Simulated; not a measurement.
# Hyperfine shifts in LiNiPO4 from spin-polarised DFT

Aim: the shifts that the unpaired electrons of Ni give to the NMR lines of 7Li, 31P and 17O in LiNiPO4 at 320 K.

Program: an electronic-structure code. Level of theory: DFT, PBEsol+U, plane-wave PAW, default files (PAW set soft_2), collinear spin, scalar-relativistic. Results are calculated unless marked as measured.

## (1) Set-up

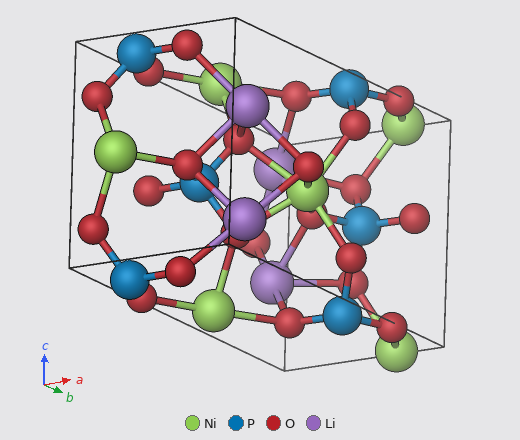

Start, viewed from a free direction; nickel green, phosphorus blue, oxygen red, lithium purple. Some periodic images of atoms are drawn too.

The cell is a computed entry of the Materials Project; it need not be the form that is stable at ambient conditions. The atoms were relaxed beforehand at this level of theory at fixed cell, with all moments parallel.

## (2) Saturated spin state

The hyperfine field is read from the state with all Ni moments parallel, which stands for the saturated paramagnet. A Hubbard U holds the open shell closer to the ion than the plain functional does, which changes how much spin reaches the ligands.

The input, input.yaml:

```yaml
crystal:
  lattice:
    - [4.732146001, 0.0, 0.0]
    - [0.0, 10.1438100011, 0.0]
    - [-0.0002824459, 0.0, 5.9266719964]
  atoms:
    - { symbol: Ni, position: [0.2640664018, 0.4747403314, 0.9998001431], spin: 2.0 }
    - { symbol: Ni, position: [0.7359335982, 0.9747403314, 0.0001998569], spin: 2.0 }
    - { symbol: Ni, position: [0.2359290585, 0.0252547618, 0.499790085], spin: 2.0 }
    - { symbol: Ni, position: [0.7640709415, 0.5252547618, 0.500209915], spin: 2.0 }
    - { symbol: P, position: [0.1710246089, 0.1547524437, 0.9997974388] }
    - { symbol: P, position: [0.3289736207, 0.34524369, 0.4998167983] }
    - { symbol: P, position: [0.8289753911, 0.6547524437, 0.0002025612] }
    - { symbol: P, position: [0.6710263793, 0.84524369, 0.5001832017] }
    - { symbol: O, position: [0.4469635928, 0.2023462211, 0.4999940069] }
    - { symbol: O, position: [0.0530346252, 0.297648289, 0.9999746328] }
    - { symbol: O, position: [0.5530364072, 0.7023462211, 0.5000059931] }
    - { symbol: O, position: [0.9469653748, 0.797648289, 2.53672e-05] }
    - { symbol: O, position: [0.4953137596, 0.1492918778, 0.9998354059] }
    - { symbol: O, position: [0.0046813229, 0.3507035704, 0.4998499495] }
    - { symbol: O, position: [0.5046862404, 0.6492918778, 0.0001645941] }
    - { symbol: O, position: [0.9953186771, 0.8507035704, 0.5001500505] }
    - { symbol: O, position: [0.0292558916, 0.0834643325, 0.2068157327] }
    - { symbol: O, position: [0.4707483407, 0.4165315838, 0.7068447128] }
    - { symbol: O, position: [0.9707441084, 0.5834643325, 0.7931842673] }
    - { symbol: O, position: [0.5292516593, 0.9165315838, 0.2931552872] }
    - { symbol: O, position: [0.0290670533, 0.0835864929, 0.7927794573] }
    - { symbol: O, position: [0.4709266916, 0.4164085802, 0.2928036073] }
    - { symbol: O, position: [0.9709329467, 0.5835864929, 0.2072205427] }
    - { symbol: O, position: [0.5290733084, 0.9164085802, 0.7071963927] }
    - { symbol: Li, position: [0.7493608889, 0.2495569195, 0.7500296378] }
    - { symbol: Li, position: [0.7506303022, 0.250435906, 0.2500258741] }
    - { symbol: Li, position: [0.2506391111, 0.7495569195, 0.2499703622] }
    - { symbol: Li, position: [0.2493696978, 0.750435906, 0.7499741259] }
magnetization:
  spin_polarized: true
kpoints:
  mp_grid: { grid: [5, 3, 4] }
scf:
  lower_state_search: "off"
  occupations: { method: fermi_dirac, width: 0.02 }
hamiltonian:
  xc: pbesol
  hubbard: [{ species: Ni, l: d, u_eff: 5 }]
output:
  efg:
    contact_densities: true
    quadrupole_moments_barn: { Ni: 0.162, O: -0.02558, Li: -0.0401 }
  forces: false
  write_density: true
  write_potential: true
  elf: true
  volumetric_format: npy
```

On the command line:

```
$ dft run input.yaml --threads 8 --pin off --max-ram 16384MiB --backend cpu --events-out ev --progress --plain --runs-dir out
```

Numbers of over 12 decimals in the logs are rounded to 6 here.

The log of the run:

```text
[a pick of lines, long numbers rounded; other set-up, energy and force rows are left out]
Functional definition: PBEsol
Crystal: 28 atoms, lattice volume = 284.492 Å³
Basis set: ecut = 420 eV, 5541 PW (Γ)
Symmetry: 2 space group operations
Magnetic group: BNS 4.7 (UNI 14), of the structure as read, at distance tolerance 6.6e-5 Å
k-points: 22 of 60 (time reversal used)
Functional: x = pbesol(κ = 0.804, μ = 0.123457), c = pbesol(β = 0.046)
SCF iter   1: F=—  HF=-36021.392503 eV  |F-HF|=—  |Δ(HF+E_count)|=         —  Δρ=2.85e-1 (↑7.78e-2 ↓2.85e-1)  dr2=3.05e2  dr2_m=3.00e1  M=1.911 μB ∫|m|=1.932 μB  β_m=0.30  ethr=3.10e-3  ⟨swp⟩=6.4  Hψ=24919  notcnv=0  defer=442
preconditioner: auto → Kerker (q_TF=auto, 2.573 Å⁻¹)  [metal: Δε(μ)=0.003 eV  Ē_g=16.411 eV  σ=0.020 eV  W_gap=0.04  n_scr=78 (ndim 8)  ℏωp=27.8 eV  f_vac=0.002  D(μ)=30.12/eV (n_scr^D=400)]
SCF iter   2: F=—  HF=-35972.458981 eV  |F-HF|=—  |Δ(HF+E_count)|=    4.89e1  Δρ=5.67e-2 (↑4.77e-2 ↓5.67e-2)  dr2=1.86e1  dr2_m=2.89e0  M=8.000 μB ∫|m|=8.053 μB  β_m=0.30  ethr=3.10e-3  ⟨swp⟩=3.9  Hψ=14088  notcnv=0  defer=995
preconditioner: auto → Resta (q_TF=auto, 2.573 Å⁻¹)  ε∞=4.3  [insulator: Δε(μ)=0.283 eV  Ē_g=15.272 eV  σ=0.020 eV  W_gap=1.00  n_scr=78 (ndim 8)  ℏωp=27.8 eV  f_vac=0.002  D(μ)=0.01/eV (n_scr^D=0)  ε∞_Penn≈4.3]
SCF iter   3: F=—  HF=-35969.975302 eV  |F-HF|=—  |Δ(HF+E_count)|=    2.48e0  Δρ=4.29e-2 (↑2.97e-2 ↓4.29e-2)  dr2=7.43e0  dr2_m=1.66e0  M=8.000 μB ∫|m|=8.097 μB  β_m=0.30  ethr=3.10e-3  ⟨swp⟩=2.4  Hψ=9745  notcnv=0  defer=1116
SCF iter   4: F=—  HF=-35970.667304 eV  |F-HF|=—  |Δ(HF+E_count)|=   6.92e-1  Δρ=3.01e-2 (↑2.01e-2 ↓3.01e-2)  dr2=2.94e0  dr2_m=5.44e-1  M=8.000 μB ∫|m|=8.132 μB  β_m=0.61  ethr=3.10e-3  ⟨swp⟩=2.3  Hψ=7102  notcnv=0  defer=1124
SCF iter   5: F=—  HF=-35974.241239 eV  |F-HF|=—  |Δ(HF+E_count)|=    3.57e0  Δρ=9.14e-3 (↑9.14e-3 ↓7.07e-3)  dr2=2.61e-1  dr2_m=4.64e-2  M=8.000 μB ∫|m|=8.168 μB  β_m=0.67  ethr=1.47e-3  ⟨swp⟩=3.2  Hψ=9935  notcnv=0  defer=1124
SCF iter   6: F=—  HF=-35974.505741 eV  |F-HF|=—  |Δ(HF+E_count)|=   2.65e-1  Δρ=1.54e-2 (↑6.49e-3 ↓1.54e-2)  dr2=8.36e-1  dr2_m=6.51e-2  M=8.000 μB ∫|m|=8.181 μB  β_m=0.67  ethr=1.31e-4  ⟨swp⟩=3.6  Hψ=11658  notcnv=0  defer=1119
SCF iter   7: F=—  HF=-35974.394968 eV  |F-HF|=—  |Δ(HF+E_count)|=   1.11e-1  Δρ=3.52e-3 (↑1.01e-3 ↓3.52e-3)  dr2=4.19e-2  dr2_m=7.51e-3  M=8.000 μB ∫|m|=8.158 μB  β_m=0.81  ethr=1.31e-4  ⟨swp⟩=3.0  Hψ=9834  notcnv=0  defer=1119
SCF iter   8: F=—  HF=-35974.395358 eV  |F-HF|=—  |Δ(HF+E_count)|=   3.90e-4  Δρ=7.42e-4 (↑4.85e-4 ↓7.42e-4)  dr2=2.23e-3  dr2_m=1.83e-4  M=8.000 μB ∫|m|=8.143 μB  β_m=0.91  ethr=2.09e-5  ⟨swp⟩=2.4  Hψ=9070  notcnv=0  defer=1121
SCF iter   9: F=—  HF=-35974.396946 eV  |F-HF|=—  |Δ(HF+E_count)|=   1.59e-3  Δρ=7.46e-4 (↑4.54e-4 ↓7.46e-4)  dr2=2.47e-3  dr2_m=1.91e-4  M=8.000 μB ∫|m|=8.140 μB  β_m=0.78  ethr=1.12e-6  ⟨swp⟩=2.3  Hψ=8367  notcnv=0  defer=1121
SCF iter  10: F=—  HF=-35974.396592 eV  |F-HF|=—  |Δ(HF+E_count)|=   3.54e-4  Δρ=3.08e-4 (↑7.29e-5 ↓3.08e-4)  dr2=1.75e-4  dr2_m=7.12e-5  M=8.000 μB ∫|m|=8.140 μB  β_m=0.89  ethr=1.12e-6  ⟨swp⟩=2.0  Hψ=8104  notcnv=0  defer=1121
SCF iter  11: F=—  HF=-35974.396705 eV  |F-HF|=—  |Δ(HF+E_count)|=   1.13e-4  Δρ=7.90e-5 (↑4.90e-5 ↓7.90e-5)  dr2=1.95e-5  dr2_m=2.79e-6  M=8.000 μB ∫|m|=8.141 μB  β_m=0.93  ethr=8.76e-8  ⟨swp⟩=2.0  Hψ=9120  notcnv=0  defer=1121
SCF iter  12: F=—  HF=-35974.396878 eV  |F-HF|=—  |Δ(HF+E_count)|=   1.73e-4  Δρ=4.77e-5 (↑3.44e-5 ↓4.77e-5)  dr2=1.16e-5  dr2_m=6.51e-7  M=8.000 μB ∫|m|=8.141 μB  β_m=0.92  ethr=9.74e-9  ⟨swp⟩=2.0  Hψ=8680  notcnv=0  defer=1121
SCF iter  13: F=—  HF=-35974.396882 eV  |F-HF|=—  |Δ(HF+E_count)|=   4.20e-6  Δρ=2.73e-5 (↑1.26e-5 ↓2.73e-5)  dr2=1.70e-6  dr2_m=3.83e-7  M=8.000 μB ∫|m|=8.141 μB  β_m=0.96  ethr=5.82e-9  ⟨swp⟩=2.0  Hψ=8201  notcnv=0  defer=1121
SCF iter  14: F=—  HF=-35974.396890 eV  |F-HF|=—  |Δ(HF+E_count)|=   7.80e-6  Δρ=2.34e-5 (↑1.59e-5 ↓2.34e-5)  dr2=2.14e-6  dr2_m=1.96e-7  M=8.000 μB ∫|m|=8.141 μB  β_m=0.98  ethr=8.51e-10  ⟨swp⟩=2.2  Hψ=9041  notcnv=0  defer=1121
SCF iter  15: F=—  HF=-35974.396893 eV  |F-HF|=—  |Δ(HF+E_count)|=   3.51e-6  Δρ=2.04e-5 (↑1.50e-5 ↓2.04e-5)  dr2=1.61e-6  dr2_m=1.06e-7  M=8.000 μB ∫|m|=8.141 μB  β_m=0.98  ethr=8.51e-10  ⟨swp⟩=2.2  Hψ=9082  notcnv=0  defer=1121
SCF iter  16: F=—  HF=-35974.396896 eV  |F-HF|=—  |Δ(HF+E_count)|=   2.14e-6  Δρ=1.56e-5 (↑9.58e-6 ↓1.56e-5)  dr2=9.91e-7  dr2_m=5.02e-8  M=8.000 μB ∫|m|=8.141 μB  β_m=0.95  ethr=8.04e-10  ⟨swp⟩=2.0  Hψ=9105  notcnv=0  defer=1121
SCF iter  17: F=—  HF=-35974.396896 eV  |F-HF|=—  |Δ(HF+E_count)|=   6.24e-7  Δρ=5.95e-6 (↑4.14e-6 ↓5.95e-6)  dr2=1.69e-7  dr2_m=8.37e-9  M=8.000 μB ∫|m|=8.141 μB  β_m=0.95  ethr=4.96e-10  ⟨swp⟩=2.0  Hψ=8999  notcnv=0  defer=1121
SCF iter  18: F=—  HF=-35974.396897 eV  |F-HF|=—  |Δ(HF+E_count)|=   2.60e-7  Δρ=6.61e-6 (↑4.97e-6 ↓6.61e-6)  dr2=2.12e-7  dr2_m=4.19e-9  M=8.000 μB ∫|m|=8.141 μB  β_m=0.77  ethr=5.00e-11  ⟨swp⟩=15.3  Hψ=32784  notcnv=0
SCF iter  19: F=-35974.396896 eV  HF=-35974.396897 eV  |F-HF|=9.20e-9  |Δ(HF+E_count)|=   9.47e-9  Δρ=1.76e-6 (↑1.32e-6 ↓1.76e-6)  dr2=2.12e-8  dr2_m=3.85e-10  M=8.000 μB ∫|m|=8.141 μB  ethr=5.00e-11  ⟨swp⟩=1.2  Hψ=15236  notcnv=0
[...]
electrostatic potential = -621.548631 V   contact ρ = 2142.540198 e/Å³   contact ρ_s (e/Å³): all electrons +0.498972, valence +0.554238
  atom  11  O  V_zz =    +8.839577   η = 0.4383   by run symmetry: allowed   C_q = -5.4675 MHz
            electrostatic potential = -621.548583 V   contact ρ = 2142.540322 e/Å³   contact ρ_s (e/Å³): all electrons +0.498964, valence +0.554230
  atom  12  O  V_zz =    +8.839177   η = 0.4383   by run symmetry: allowed   C_q = -5.4672 MHz
            electrostatic potential = -621.548631 V   contact ρ = 2142.540198 e/Å³   contact ρ_s (e/Å³): all electrons +0.498972, valence +0.554238
  atom  13  O  V_zz =    +8.895216   η = 0.3763   by run symmetry: allowed   C_q = -5.5019 MHz
            electrostatic potential = -621.387453 V   contact ρ = 2142.597688 e/Å³   contact ρ_s (e/Å³): all electrons +0.428239, valence +0.472340
  atom  14  O  V_zz =    +8.895550   η = 0.3763   by run symmetry: allowed   C_q = -5.5021 MHz
            electrostatic potential = -621.387399 V   contact ρ = 2142.597915 e/Å³   contact ρ_s (e/Å³): all electrons +0.428241, valence +0.472344
  atom  15  O  V_zz =    +8.895216   η = 0.3763   by run symmetry: allowed   C_q = -5.5019 MHz
            electrostatic potential = -621.387453 V   contact ρ = 2142.597688 e/Å³   contact ρ_s (e/Å³): all electrons +0.428239, valence +0.472340
  atom  16  O  V_zz =    +8.895550   η = 0.3763   by run symmetry: allowed   C_q = -5.5021 MHz
            electrostatic potential = -621.387399 V   contact ρ = 2142.597915 e/Å³   contact ρ_s (e/Å³): all electrons +0.428241, valence +0.472344
  atom  17  O  V_zz =    +8.023675   η = 0.7361   by run symmetry: allowed   C_q = -4.9628 MHz
            electrostatic potential = -621.294312 V   contact ρ = 2142.810346 e/Å³   contact ρ_s (e/Å³): all electrons +0.801807, valence +0.901047
  atom  18  O  V_zz =    +8.023718   η = 0.7359   by run symmetry: allowed   C_q = -4.9628 MHz
            electrostatic potential = -621.294399 V   contact ρ = 2142.810810 e/Å³   contact ρ_s (e/Å³): all electrons +0.801763, valence +0.901008
  atom  19  O  V_zz =    +8.023675   η = 0.7361   by run symmetry: allowed   C_q = -4.9628 MHz
            electrostatic potential = -621.294312 V   contact ρ = 2142.810346 e/Å³   contact ρ_s (e/Å³): all electrons +0.801807, valence +0.901047
  atom  20  O  V_zz =    +8.023718   η = 0.7359   by run symmetry: allowed   C_q = -4.9628 MHz
            electrostatic potential = -621.294399 V   contact ρ = 2142.810810 e/Å³   contact ρ_s (e/Å³): all electrons +0.801763, valence +0.901008
  atom  21  O  V_zz =    +8.022031   η = 0.7331   by run symmetry: allowed   C_q = -4.9618 MHz
            electrostatic potential = -621.295246 V   contact ρ = 2142.814424 e/Å³   contact ρ_s (e/Å³): all electrons +0.798792, valence +0.897781
  atom  22  O  V_zz =    +8.022609   η = 0.7332   by run symmetry: allowed   C_q = -4.9622 MHz
            electrostatic potential = -621.295072 V   contact ρ = 2142.814323 e/Å³   contact ρ_s (e/Å³): all electrons +0.798804, valence +0.897783
  atom  23  O  V_zz =    +8.022031   η = 0.7331   by run symmetry: allowed   C_q = -4.9618 MHz
            electrostatic potential = -621.295246 V   contact ρ = 2142.814424 e/Å³   contact ρ_s (e/Å³): all electrons +0.798792, valence +0.897781
  atom  24  O  V_zz =    +8.022609   η = 0.7332   by run symmetry: allowed   C_q = -4.9622 MHz
            electrostatic potential = -621.295072 V   contact ρ = 2142.814323 e/Å³   contact ρ_s (e/Å³): all electrons +0.798804, valence +0.897783
  atom  25  Li V_zz =    -0.067725   η = 0.1578   by run symmetry: allowed   C_q = +0.0657 MHz
            electrostatic potential = -169.770694 V   contact ρ = 92.897541 e/Å³   contact ρ_s (e/Å³): all electrons -0.002239, valence -0.002204
  atom  26  Li V_zz =    -0.067673   η = 0.1588   by run symmetry: allowed   C_q = +0.0656 MHz
            electrostatic potential = -169.770252 V   contact ρ = 92.897458 e/Å³   contact ρ_s (e/Å³): all electrons -0.002239, valence -0.002204
  atom  27  Li V_zz =    -0.067725   η = 0.1578   by run symmetry: allowed   C_q = +0.0657 MHz
            electrostatic potential = -169.770694 V   contact ρ = 92.897541 e/Å³   contact ρ_s (e/Å³): all electrons -0.002239, valence -0.002204
  atom  28  Li V_zz =    -0.067673   η = 0.1588   by run symmetry: allowed   C_q = +0.0656 MHz
            electrostatic potential = -169.770252 V   contact ρ = 92.897458 e/Å³   contact ρ_s (e/Å³): all electrons -0.002239, valence -0.002204
--- Band table (eV; the first three rows and the last of 44) ---
  k-point 0 ↑: bands = ["-97.2936", "-97.2936", "-97.2935", "-97.2935", "-57.8948", "-57.8948", "-57.8943", "-57.8943", "-57.8053", "-57.8053", "-57.8052", "-57.8052", "-57.7130", "-57.7130", "-57.7126", "-57.7126", "-36.2577", "-36.2576", "-36.2460", "-36.2460", "-14.6081", "-14.3994", "-14.3146", "-14.1779", "-11.9395", "-11.9117", "-11.8769", "-11.8431", "-11.8136", "-11.7959", "-11.7671", "-11.7098", "-11.6625",  [...]
  k-point 1 ↑: bands = ["-97.2936", "-97.2936", "-97.2935", "-97.2935", "-57.8947", "-57.8947", "-57.8943", "-57.8943", "-57.8053", "-57.8053", "-57.8052", "-57.8052", "-57.7129", "-57.7129", "-57.7127", "-57.7127", "-36.2560", "-36.2559", "-36.2477", "-36.2477", "-14.5479", "-14.3792", "-14.3184", "-14.2434", "-11.9506", "-11.9263", "-11.8705", "-11.8671", "-11.8298", "-11.8219", "-11.7815", "-11.6800", "-11.6655",  [...]
  k-point 2 ↑: bands = ["-97.2936", "-97.2936", "-97.2935", "-97.2935", "-57.8946", "-57.8946", "-57.8945", "-57.8945", "-57.8053", "-57.8053", "-57.8052", "-57.8052", "-57.7128", "-57.7128", "-57.7128", "-57.7128", "-36.2520", "-36.2520", "-36.2517", "-36.2517", "-14.3983", "-14.3982", "-14.3406", "-14.3404", "-11.9526", "-11.9526", "-11.8804", "-11.8803", "-11.8461", "-11.8460", "-11.7259", "-11.7259", "-11.6381",  [...]
  k-point 21 ↓: bands = ["-95.0995", "-95.0995", "-95.0994", "-95.0994", "-55.6859", "-55.6859", "-55.6857", "-55.6857", "-55.6637", "-55.6637", "-55.6636", "-55.6636", "-55.6290", "-55.6290", "-55.6289", "-55.6289", "-36.2562", "-36.2562", "-36.2479", "-36.2479", "-14.3081", "-14.2797", "-14.0893", "-14.0768", "-12.0323", "-12.0205", "-11.9627", "-11.9581", "-11.7048", "-11.6837", "-11.6309", "-11.5992", "-11.5392", [...]
Occupation matrices written to <dir>
[key lines of the parts left out:]
SCF converged after 19 iterations
Magnetization: 8.0000 μB (104.0000 up, 96.0000 down)
Free energy (F): -35974.396896 eV
Fermi energy:    7.733543 eV
```

Wall time 78 s (8 threads of Arm Neoverse V1, shared host); peak memory 2.6 GiB; 10 min of CPU time.

The cell holds 8.00 μB on 4 Ni, so S = 1.00. The contact field is B = (2μ₀/3) μB ρ_s, 7.769 T for 1 e/Å³, and A_iso = γB/(2πS) sums over all ions. The valence part leaves out the polarisation of the shells that the files keep in the core (H has none; for Li and Na most or all inner electrons count as valence):

```csv
site,atom,atoms in cell,links to Ni,field (T),valence part (T),A_iso (MHz)
Li,25,4,6 Ni through links of 94° (4) and 114 to 122° (4),-0.0174,-0.0171,-0.288
P,5,4,5 Ni through links of 94° (2) and 125 to 130° (4),0.965,0.953,16.7
O(1),9,4,bonded to 1 Ni at 2.06 Å,3.88,4.31,-22.4
O(2),13,4,bonded to 1 Ni at 2.11 Å,3.33,3.67,-19.2
O(3),17,8,bonded to 2 Ni at 2.08 to 2.15 Å,6.23,7.00,-36.0
```

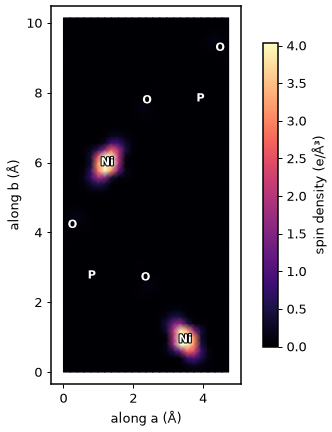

Spin density in the ab plane at fractional z = 0.000, with atoms of Ni and P and O within 0.2 Å of it. The map starts off the cell's origin, so that atoms lie inside it.

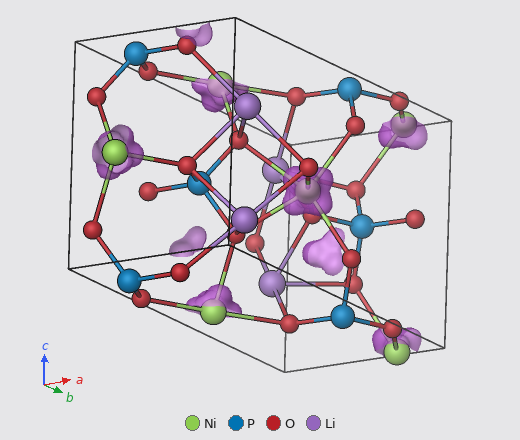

Surface of spin density = 0.41 e/Å³, which holds about 70 % of the integral of its size.

(Part 1 of 2 ends here.)

[Logs are printed without paths, hosts, clocks, repeated set-up lines and the standing remarks that a program may print on its own settings, such as how far it seeks lower states.]

[Hosts, paths, dates, database ids (printed as entryN), source tags and the programs' standing remarks are cut or masked in the printed files.]
